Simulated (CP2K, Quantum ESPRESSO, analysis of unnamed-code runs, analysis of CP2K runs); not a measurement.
# F_i (8-fold void) in BaF2 (Fm-3m): levels and formation energies (CP2K)

Question: at which Fermi levels does F_i (8-fold void) in BaF2 (Fm-3m) change its charge? Model: a cell of 96 host atoms with 1 F put in.

Program: CP2K 2026.2. Level of theory: CP2K Gaussian and plane waves DFT, PBEsol, SR-DZVP basis, GTH potentials; charged supercells in a uniform background, point-charge correction with alignment at far sites; energies and band edges count from a defect-free reference that was run again at each level. Results are calculated unless marked as measured.

### Step 1. The structure

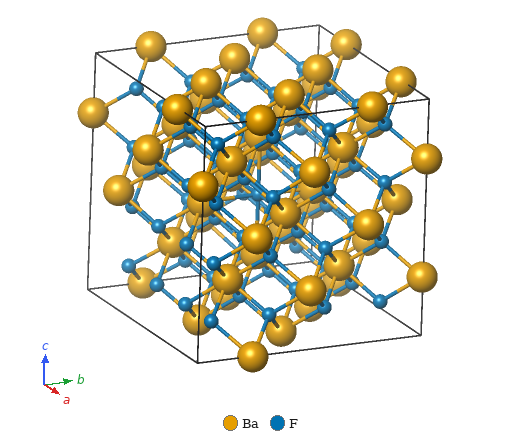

The cell as given, slightly off an axis (barium orange, fluorine blue). Some periodic images of atoms are drawn too.

The cell holds 97 atoms: 32 Ba and 65 F. Its edges and angles: a = 12.451 Å, b = 12.451 Å, c = 12.451 Å, α = 90.0°, β = 90.0°, γ = 90.0°. It derives from BaF2 (space group Fm-3m). Nearest the centre at fractional (0.248, 0.253, 0.253): F97 at 0.00 Å, F6 at 2.63 Å, F12 at 2.67 Å, F10 at 2.68 Å, F9 at 2.69 Å, F5 at 2.70 Å, F7 at 2.72 Å, F11 at 2.73 Å.

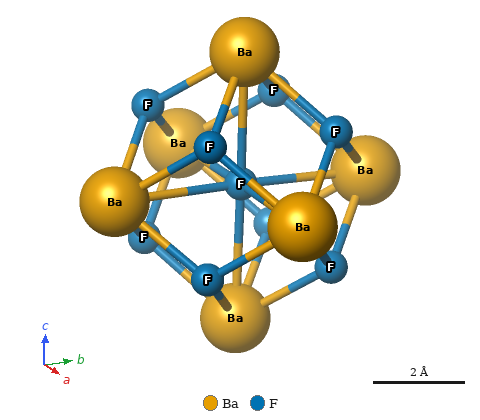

The atoms within 5 Å of the centre.

Screening for the image-charge correction: ε∞ = 2.40, ε0 = 8.18, from a response run on this crystal (DFPT, PBEsol, Quantum ESPRESSO) at that run's own cell.

The cell's shortest repeat is 12.5 Å.

The lattice is that of the generated start and is not relaxed at this level, so the cell is under some stress. The defect cells started from host positions that belonged to a slightly different cell and were relaxed from there (far atoms can keep part of that offset, which is not corrected); the defect-free reference was therefore run again, with its atoms relaxed in this cell from the symmetric sites after random displacements of about 0.02 Å, and all energies, band edges, site potentials and the largest displacements by state count from it. The distances above are those of the first positions.

### Step 2. Band edges

Levels are counted from the valence top, which comes from the defect-free supercell, zone centre alone; the energy of the host comes from the defect-free supercell at the defects' own k-points, so that the host's part of the sampling error cancels.

The reference run again (same program, basis, grids and k-point as the defect cells; input and log not shown here) gives a total energy of -64457.959 eV, 0.040 eV below the mismatched cell, a highest filled level at 1.666 eV and a lowest empty one at 8.392 eV on its own zero.

The gap at this level is 6.73 eV.

Test of the sampling: at the zone centre alone the host's energy lies under 1 meV an atom above its value on a dense mesh of the primitive cell, both taken in plane waves, close enough for the relaxations.

### Step 3. Relaxing each charge state

Each state starts from the atoms near the defect displaced at random, so that no symmetry of the ideal site is imposed. An odd electron count needs spin polarisation, and the total moment is held fixed to keep the state apart from its neighbours in spin. Charge −1 is shown in full.

File defect.inp:

```
&GLOBAL
  PROJECT defect
  RUN_TYPE GEO_OPT
  PRINT_LEVEL LOW
&END GLOBAL
&FORCE_EVAL
  METHOD QS
  &DFT
    BASIS_SET_FILE_NAME BASIS_MOLOPT
    POTENTIAL_FILE_NAME GTH_POTENTIALS
    CHARGE -1
    &MGRID
      CUTOFF 500
      REL_CUTOFF 45
      NGRIDS 5
    &END MGRID
    &QS
      METHOD GPW
      EPS_DEFAULT 1.0E-10
      EXTRAPOLATION USE_PREV_P
    &END QS
    &SCF
      SCF_GUESS ATOMIC
      EPS_SCF 1.0E-5
      MAX_SCF 150
      ADDED_MOS 16
      CHOLESKY OFF
      EPS_EIGVAL 1.0E-7
      &DIAGONALIZATION ON
        ALGORITHM STANDARD
      &END DIAGONALIZATION
      &MIXING ON
        METHOD BROYDEN_MIXING
        ALPHA 0.4
        BETA 1.5
        NBUFFER 8
      &END MIXING
      &SMEAR ON
        METHOD FERMI_DIRAC
        ELECTRONIC_TEMPERATURE [K] 116.045
      &END SMEAR
    &END SCF
    &XC
      &XC_FUNCTIONAL
        &GGA_X_PBE_SOL
        &END GGA_X_PBE_SOL
        &GGA_C_PBE_SOL
        &END GGA_C_PBE_SOL
      &END XC_FUNCTIONAL
    &END XC
    &PRINT
      &KPOINTS ON
      &END KPOINTS
      &MULLIKEN ON
        &EACH
          QS_SCF 0
          GEO_OPT 0
          CELL_OPT 0
          MD 0
        &END EACH
        ADD_LAST NUMERIC
      &END MULLIKEN
      &MO ON
        ENERGIES T
        OCCUPATION_NUMBERS T
        &EACH
          QS_SCF 0
          GEO_OPT 0
          CELL_OPT 0
          MD 0
        &END EACH
        ADD_LAST NUMERIC
      &END MO
      &E_DENSITY_CUBE ON
        STRIDE 2 2 2
        &EACH
          QS_SCF 0
          GEO_OPT 0
          CELL_OPT 0
          MD 0
        &END EACH
        ADD_LAST NUMERIC
      &END E_DENSITY_CUBE
      &V_HARTREE_CUBE ON
        STRIDE 2 2 2
        &EACH
          QS_SCF 0
          GEO_OPT 0
          CELL_OPT 0
          MD 0
        &END EACH
        ADD_LAST NUMERIC
      &END V_HARTREE_CUBE
    &END PRINT
  &END DFT
  &SUBSYS
    &CELL
      A 12.4514616000 0.0000000000 0.0000000000
      B 0.0000000000 12.4514616000 0.0000000000
      C 0.0000000000 0.0000000000 12.4514616000
      PERIODIC XYZ
    &END CELL
    &COORD
      Ba  0.0034406604 0.0122537854 0.0118000875
      Ba  -0.0138975901 3.1399116459 3.0893485124
      Ba  3.1586499081 0.0394257759 3.1337063937
      Ba  3.0683847952 3.1476729813 0.0036942338
      F   1.5504819463 1.6390524593 1.5855475259
      F   1.5381285359 4.6800963605 4.6335150218
      F   4.7151956157 1.5202002219 4.6815256202
      F   4.7067804873 4.6304223747 1.5745015670
      F   1.6243794878 1.5609964823 4.7263039435
      F   1.5681427953 4.6508078244 1.6025993007
      F   4.6547109854 1.5881571718 1.6063344012
      F   4.6706460624 4.7114361389 4.6895305962
      Ba  0.0148086604 0.0202297854 6.2286260875
[... 2 atom lines left out ...]
      Ba  3.1452352076 3.1206066974 6.1868361464
      F   1.5953266604 1.5364367854 7.8029130875
      F   1.5329896604 4.7037127854 10.9110350875
      F   4.6413056604 1.5336757854 10.9132940875
      F   4.6435126604 4.7023397854 7.8035810875
      F   1.5338346604 1.5944457854 10.9132920875
      F   1.5647776604 4.6609967854 7.7794290875
      F   4.6751596604 1.5707877854 7.7803800875
      F   4.6401216604 4.6420497854 10.9111500875
      Ba  -0.0063853396 6.2265527854 0.0001600875
[... 1 atom line left out ...]
      Ba  3.1563881413 6.2365283087 3.1136242321
[... 1 atom line left out ...]
      F   1.5661836604 7.7769377854 1.5539930875
      F   1.5926896604 10.9192767854 4.6325530875
      F   4.6436356604 7.7514867854 4.6333590875
      F   4.6750346604 10.8881177854 1.5537580875
      F   1.5626036604 7.7846517854 4.6571980875
      F   1.5372196604 10.8601347854 1.5248520875
      F   4.7039016604 7.7501207854 1.5861830875
      F   4.6830136604 10.8831907854 4.6548540875
      Ba  0.0204856604 6.2166877854 6.2193710875
[... 12 atom lines left out ...]
      Ba  6.2692327666 3.1629025901 3.1253955639
[... 2 atom lines left out ...]
      F   7.7514566604 1.5922327854 1.5258360875
      F   7.8126906604 4.7048927854 4.6984370875
      F   10.8597806604 1.5944237854 4.6958180875
      F   10.8852706604 4.6763157854 1.5589730875
      F   7.8101666604 1.5945737854 4.6365760875
      F   7.7548066604 4.6456187854 1.5861100875
      F   10.8577956604 1.5959467854 1.5857880875
      F   10.9193026604 4.6410787854 4.6967150875
      Ba  6.2303996604 0.0105467854 6.2184220875
[... 11 atom lines left out ...]
      Ba  6.2243326604 6.2229157854 0.0102320875
[... 11 atom lines left out ...]
      Ba  6.2086926604 6.2273187854 6.2180520875
[... 11 atom lines left out ...]
      F   3.0940609807 3.1129903830 3.1092261311
    &END COORD
    &KIND Ba
      BASIS_SET DZVP-MOLOPT-SR-GTH-q10
      POTENTIAL GTH-PBE-q10
    &END KIND
    &KIND F
      BASIS_SET DZVP-MOLOPT-SR-GTH-q7
      POTENTIAL GTH-PBE-q7
    &END KIND
    &PRINT
      &ATOMIC_COORDINATES ON
      &END ATOMIC_COORDINATES
      &CELL ON
      &END CELL
    &END PRINT
  &END SUBSYS
  &PRINT
    &FORCES ON
    &END FORCES
  &END PRINT
&END FORCE_EVAL
&MOTION
  &GEO_OPT
    OPTIMIZER BFGS
    MAX_ITER 80
    MAX_FORCE [eV*angstrom^-1] 0.04
    RMS_FORCE [eV*angstrom^-1] 0.04
    MAX_DR 5.0E-2
    RMS_DR 3.0E-2
  &END GEO_OPT
  &PRINT
    &TRAJECTORY ON
    &END TRAJECTORY
    &CELL ON
    &END CELL
    &FORCES ON
    &END FORCES
    &RESTART OFF
    &END RESTART
    &RESTART_HISTORY OFF
    &END RESTART_HISTORY
  &END PRINT
&END MOTION
```

Started as:

```bash
$ OMP_NUM_THREADS=1 cp2k.psmp -i defect.inp -o defect.out
```

Numbers of over 12 decimals in the logs are rounded to 6 here.

Output:

```text
CP2K| version string:                                       CP2K version 2026.2
 CP2K| Input file name                                                defect.inp

[...]
GLOBAL| Basis set file name                                        BASIS_MOLOPT
 GLOBAL| Potential file name                                      GTH_POTENTIALS
[...]
GLOBAL| Project name                                                     defect
 GLOBAL| Run type                                                        GEO_OPT
[...]
GLOBAL| Total number of message passing processes                             1
 GLOBAL| Number of threads for this process                                    1
[...]
CELL| Volume [angstrom^3]:                                          1930.460860
 CELL| Vector a [angstrom]:      12.451     0.000     0.000   |a| =    12.451462
 CELL| Vector b [angstrom]:       0.000    12.451     0.000   |b| =    12.451462
 CELL| Vector c [angstrom]:       0.000     0.000    12.451   |c| =    12.451462
[...]
MO|    404               0.364413               9.916178               0.000000
 MO| Sum:                                                             776.000000
 MO| E(Fermi):            0.297942 a.u.          8.107425 eV
 MO| Band gap:            0.208330 a.u.          5.668938 eV

 The electron density is written in Cube    file format to the file:

 defect-ELECTRON_DENSITY-1_34.cube

 !-----------------------------------------------------------------------------!
                     Mulliken Population Analysis

 #  Atom  Element  Kind  Atomic population                           Net charge
       1     Ba       1          8.575879                              1.424121
       2     Ba       1          8.568878                              1.431122
       3     Ba       1          8.569822                              1.430178
[...]
96     F        2          7.722146                             -0.722146
      97     F        2          7.693711                             -0.693711
 # Total charge                            776.000000                 -1.000000

 !-----------------------------------------------------------------------------!

 ENERGY| Total FORCE_EVAL ( QS ) energy [hartree]          -2392.786851
[key lines of the parts left out:]
Fermi energy:                                                 0.297942
Total energy (extrapolated to T->0):                      -2392.786851
```

It took 85 min on 1 thread of Arm Neoverse V2, shared host; peak memory 4 GiB.

The trajectory file begins after the first move, so step 0 below is not the start; the moves count from the displaced start. The last entry is the final structure solved once more.

Relaxation path (22 of 35):

```tsv
step	energy less that of the first step (eV)
0	0.0000
2	-0.3988
3	-0.4448
5	-0.4645
6	-0.4666
8	-0.4800
10	-0.4843
11	-0.4429
13	-0.4663
15	-0.4852
16	-0.4924
18	-0.4780
19	0.2717
21	-0.2301
23	-0.4585
24	-0.4702
26	-0.4799
28	-0.4924
29	-0.4945
31	-0.4969
32	-0.4969
34	-0.4975
```

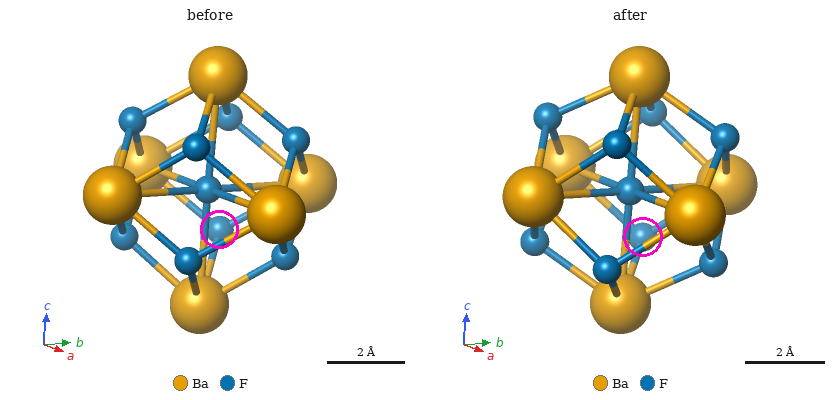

Before and after: the atoms that start within 5 Å of the centre. F10, which moves most, is ringed if it is among them.

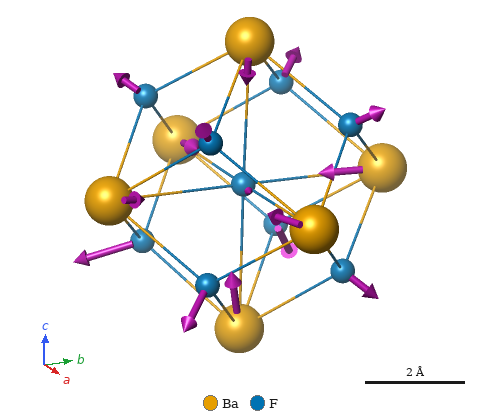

Displacements in the relaxation near the centre, exaggerated, the mean shift taken out; the longest in the cell stands for 0.23 Å.

The atoms that moved most (Å, the mean shift of all atoms taken out):

```tsv
atom	dx	dy	dz	length
F10	-0.111	0.118	-0.156	0.226
F5	-0.096	-0.186	-0.077	0.223
F11	0.116	-0.133	-0.098	0.202
Ba4	0.035	-0.046	0.168	0.178
Ba50	-0.166	-0.049	-0.004	0.173
Ba27	-0.040	-0.155	-0.008	0.161
Ba2	0.149	-0.021	0.025	0.152
F6	-0.081	0.093	0.070	0.142
```

Neighbours of F97 at the end:

```tsv
atom	distance (Å)
F8	2.804
F9	2.807
F11	2.835
F5	2.838
F6	2.839
F10	2.869
F12	2.871
F7	2.873
Ba4	2.931
```

Energies on the run's own zero. States near gap, by row:

```tsv
spin	k	band	energy (eV)	filled by count
both	0	384	1.743	1
both	0	385	1.745	1
both	0	386	2.683	1
both	0	387	2.711	1
both	0	388	2.75	1
both	0	389	8.419	0
both	0	390	9.177	0
both	0	391	9.202	0
both	0	392	9.261	0
```

The states that were run, at the zone centre alone, on 1 thread of Arm Neoverse V2, shared host:

```tsv
charge	moment (μB)	outcome	structures computed	largest displacement of a host atom from its site (Å)	lowest empty less highest filled level (eV)	time
0	1	crashed	-	-	-	6.1 min
+1	2	not converged	-	-	-	56 min
−1	0	converged	35	0.18	5.67	85 min
+1	0	converged	18	0.11	0.00	1.9 h
```

At charge +1 (moment 0 μB) filled and empty levels, counted over both spins and all k-points, touch or overlap: the last carrier shares a level or a band, or the held moment keeps an electron of one spin above an empty level of the other.

Against the host's sites the lattice moves most at charge −1 (0.18 Å); the smallest move among the states is 0.11 Å.

### Step 4. Corrections and levels

A charged cell interacts with its images and the background. The point-charge term, screened by the static dielectric constant, takes that out, and the potential far from the defect is aligned with the host's. Chemical potentials: Ba (bcc) and F (F2 molecule), run alike.

By state, in eV; the first energy still holds the atoms taken out or put in:

```tsv
charge	moment (μB)	energy over the host, electrons at the valence top	point-charge term	potential shift at far sites	its spread	correction
−1	0	-654.754	0.201	0.035	0.034	0.166
+1	0	-655.173	0.201	-0.072	0.048	0.129
```

Potentials at atomic sites for charge −1, some of the atoms; distances and the model charge refer to the site on which the defect was built:

```tsv
atom	distance from that site (Å)	potential less the host's (eV)	point-charge model (eV)
F6	2.788	-0.170	0.244
Ba16	2.946	0.085	0.214
F31	5.125	0.219	-0.005
F18	5.164	0.197	-0.007
F36	5.219	0.172	-0.009
Ba49	5.466	0.099	-0.032
F77	6.777	-0.031	-0.068
F42	6.818	-0.019	-0.068
Ba40	6.914	-0.026	-0.049
Ba15	6.950	0.036	-0.050
Ba88	9.285	-0.093	-0.098
```

Over the charge states the far sites scatter by a standard deviation of up to 0.05 eV about the model once its mean shift is taken off, which is the uncertainty of the alignment.

Limit set by the element alone; other compounds of these elements are not counted. Chemical potentials from the elements' reference states: Ba 0.00 eV, F -5.94 eV. Formation energies (Ba-rich), with the Fermi level at the valence top and at the conduction bottom (gap 6.73 eV):

```tsv
charge	at valence top (eV)	at conduction bottom (eV)	correction included (eV)
+1	6.33	13.06	0.13
−1	6.79	0.06	0.17
```

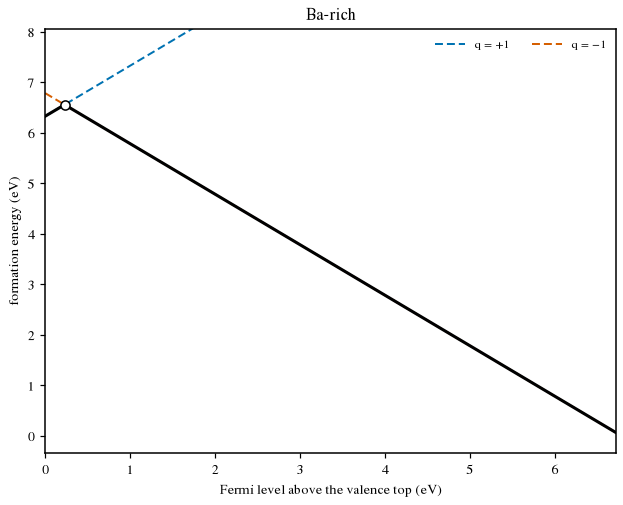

Formation energy against Fermi level; the thick line follows the lowest charge state and circles mark the transition levels.

Limit set by the element alone; other compounds of these elements are not counted. Chemical potentials from the elements' reference states: F 0.00 eV, Ba -11.88 eV. Formation energies (F-rich), with the Fermi level at the valence top and at the conduction bottom (gap 6.73 eV):

```tsv
charge	at valence top (eV)	at conduction bottom (eV)	correction included (eV)
+1	0.39	7.12	0.13
−1	0.85	-5.88	0.17
```

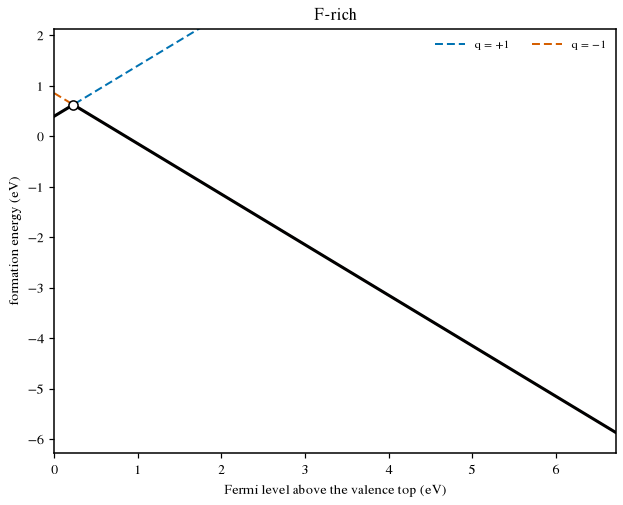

Formation energy against Fermi level; the thick line follows the lowest charge state and circles mark the transition levels.

So at this level: (+1/−1) at 0.23 eV (0.21 without the correction), in a gap of 6.73 eV. Charge 0 was not obtained, so a level that spans it is only the mean of those that it hides. At the zone centre alone a defect band is sampled at one point, which in cells of this size can move these levels by tenths of an eV or more.

Charge transition levels, in eV, zero at the valence-band top of the host:

```tsv
	conduction bottom	valence top
F_i (8-fold void)	6.73	0.00
```

```tsv
	level	energy (eV)
F_i (8-fold void)	(+1/−1)	0.23
```

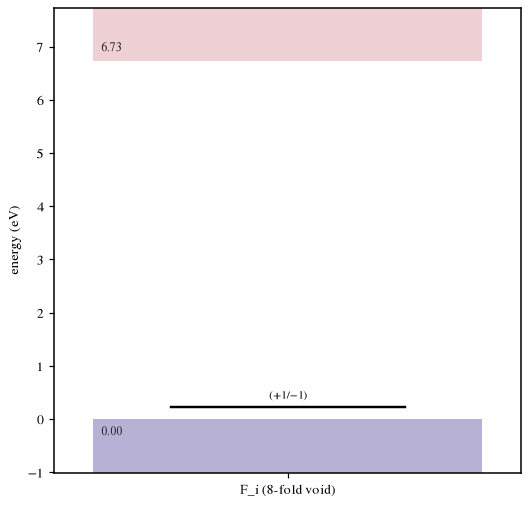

Charge transition levels. Shaded: valence and conduction bands.

### Step 5. Outcome

| Property | Result |
| --- | --- |
| gap of the host (CP2K, PBEsol) | 6.73 eV |
| level (plus 1/minus 1), CP2K, PBEsol, SR-DZVP, Γ | 0.23 eV above the valence top |

At the level trusted most (CP2K, PBEsol, SR-DZVP, Γ) the charge changes at 0.23 eV (+1/−1) above the valence top, in a gap of 6.73 eV. Charge 0 was not obtained at that level, so a level that spans it is only the mean of the two that it hides, and no sign that this charge is unstable. Of the charges placed (−1 and +1), the lowest changes at 0.23 eV (+1/−1) above the valence top, in a gap of 6.73 eV. Run too, but set aside: CP2K, HSE06, UZH-DZVP, ADMM, Γ (fewer than two charges were obtained). CP2K warns that the screened exchange reaches further than half the cell and that total energies may suffer; neither this nor the small auxiliary basis was tested against a larger cell or plane waves, so the hybrid's gap and levels are rough. Not obtained: charge 0 with moment 1 μB (crashed) and charge +1 with moment 2 μB (not converged). The formation energy turns negative for some Fermi levels (F-rich), which would push the Fermi level away from there. Only the charges −1 and +1 were placed; others may be stable too. What this leaves open: sampling at the zone centre alone can move energies of charged and open-shell states by tenths of an eV or more in cells of this size; PBEsol makes the gap too small and tends to spread out bound carriers; where a gas molecule sets a chemical potential or the host's formation energy, its binding is uncorrected; spin–orbit coupling, which can matter with heavy atoms, is left out.

[Logs are printed without paths, hosts, clocks, repeated set-up lines and the standing remarks that a program may print on its own settings, such as how far it seeks lower states.]

[Hosts, paths, dates, database ids (printed as entryN), source tags and the programs' standing remarks are cut or masked in the printed files.]

[For some hosts the program warned that the k-mesh of the response run may be too coarse for force constants and the static dielectric constant; such warnings are not shown here.]

[Charge tables in the logs are Mulliken or Hirshfeld populations, whose sizes and signs can differ; where basis functions stand at a vacancy, SIESTA counts their charge against the missing atom's valence.]

[In relaxation paths of CP2K, step 0 can be the structure after the first move, since the trajectory file begins there, and the last row can be the final structure solved once more.]

[This study's Quantum ESPRESSO runs used version 7.5.]
